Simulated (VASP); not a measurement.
# SnSe: electron bands, by element

SnSe, orthorhombic, space group Pnma (No. 62), with a = 11.783 Å, b = 4.210 Å and c = 4.557 Å. Computed with PBE and spin–orbit coupling in VASP (2 × 5 × 5 k-points). The size of the dots shows how much of each state lies on each element, as shares of the weight projected on atoms.

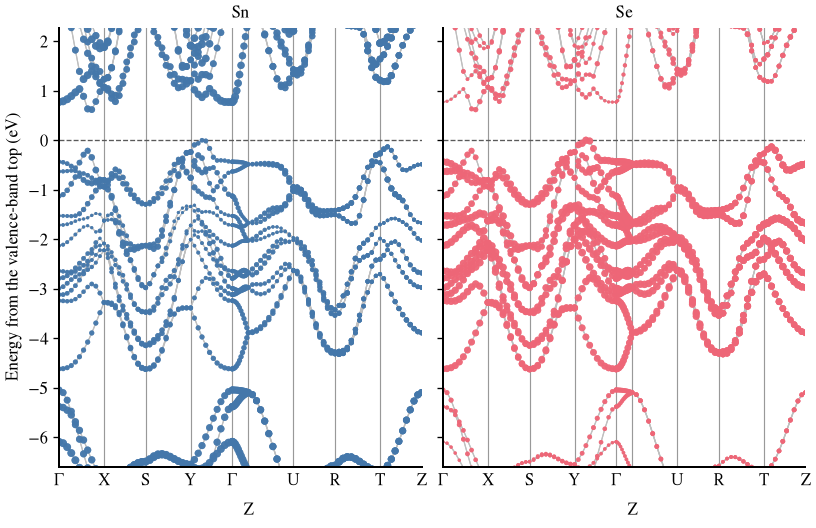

At the valence-band top, between Y and Γ (about 27 % of the way from Y), 71 % of the weight lies on Se and 29 % on Sn. At the conduction-band bottom, between X and Γ (about 27 % of the way from X), 62 % of the weight lies on Sn and 38 % on Se. Along this path the valence-band top lies between Y and Γ (about 27 % of the way from Y) and the conduction-band bottom between X and Γ (about 27 % of the way from X). The gap between them is 0.62 eV and indirect; the smallest vertical gap is 0.85 eV, between X and Γ (about 36 % of the way from X). Gaps from PBE tend to fall short of measured ones, often by a third or more.

Run time: 19 min on 4 MPI ranks of AMD EPYC 7R43 (Zen 3), shared host (VASP, SCF and bands, PBE, spin-orbit, SnSe, 8 atoms, k-mesh 2×5×5, cutoff 400 eV).
